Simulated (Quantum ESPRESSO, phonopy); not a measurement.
# Au: zero-point energy against volume, fitted and tested on a withheld row

The database entry behind the starting cell differs from later determinations by our own check (0.1 to 0.3 % short, probably kX units), so it need not match the best structure at ambient conditions.

System: Au, 1 Au in the cell, space group Fm-3m. From the study “Au (Fm-3m): a volume series of phonon spectra”.

Method: DFT PBEsol, scalar-relativistic, plane waves, GBRV ultrasoft pseudopotentials (Quantum ESPRESSO 7.5). Settings shared by all rows: cutoff 40 Ry. The q-mesh is coarse, and the expansion can converge slowly with it.

Computed values, one withheld:

| volume (Å³/atom) | zero-point energy (meV/atom) |
| --- | --- |
| 16.464 | 19.10 |
| 16.719 | ? |
| 16.973 | 17.49 |
| 17.228 | 16.73 |
| 17.483 | 15.99 |
| 17.822 | 14.99 |

**Question.** Choose a law, fit it, and give the withheld zero-point energy (volume = 16.719 Å³/atom).

**Law.** The zero-point energy is half the sum of ħω, so with a mean Grüneisen parameter its logarithm is a straight line in u = ln(V/17.228). In symbols, ln E_zp = c0 + c1 u, with zero-point energy in meV/atom.

**Fit.** Least squares on 5 rows: the means are -0.0023362 for u and 2.82158 for ln E_zp; the sums about the means are Sxx = 0.00361757 and Sxy = -0.0110073. So c1 = Sxy/Sxx = -3.0427 and c0 = 2.82158 − c1 × (-0.0023362) = 2.8145.

| volume (Å³/atom) | u | ln E_zp | computed | fit | computed − fit |
| --- | --- | --- | --- | --- | --- |
| 16.464 | -0.04536 | 2.9497 | 19.10 | 19.154 | -0.054 |
| 16.973 | -0.014912 | 2.8616 | 17.49 | 17.459 | 0.031 |
| 17.228 | 0 | 2.8172 | 16.73 | 16.685 | 0.045 |
| 17.483 | 0.014693 | 2.7720 | 15.99 | 15.955 | 0.035 |
| 17.822 | 0.033898 | 2.7074 | 14.99 | 15.050 | -0.060 |

The slope gives a mean γ = −c1 = 3.04, weighted by frequency.

**Prediction.** At volume = 16.719 Å³/atom, u = -0.02999, the fit gives ln E_zp = 2.9058, so the law predicts 18.279 meV/atom. The computed value is 18.28 meV/atom, within one unit of its last digit of the prediction. The row lies between fitted rows, so this is an interpolation.

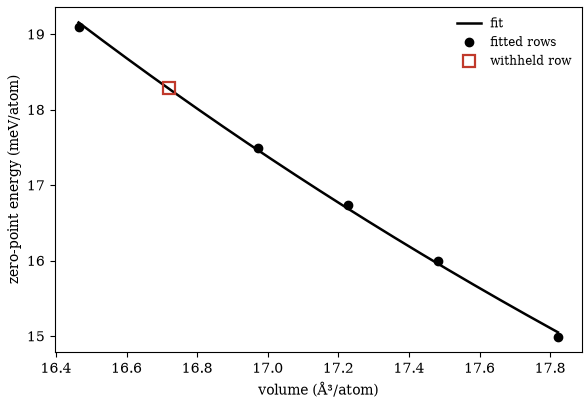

The rows, the fitted law and the withheld row.

Measured cost of this study's runs, whether or not they are used above (Quantum ESPRESSO's pw.x, PBEsol, Au, cutoff 40 Ry), all on 8 MPI ranks of Arm Neoverse V2, shared host:

| run | atoms | k-mesh | supercell | runs | wall time |
| --- | --- | --- | --- | --- | --- |
| SCF | 1 | 8×8×8 | – | 1 | 1.4 s |
| cell relaxation | 1 | 16×16×16 | – | 1 | 8 s |
| SCF | 1 | 16×16×16 | – | 6 | 2.7 to 2.9 s each |
| SCF | 8 in the unit cell | 7×7×7 | 2×2×2 | 6 | 68 to 77 s each |

[Hosts, paths, dates, database ids (printed as entryN), source tags and the programs' standing remarks are cut or masked in the printed files.]

[A step with changed settings may run another functional than the one named; its input shows which.]
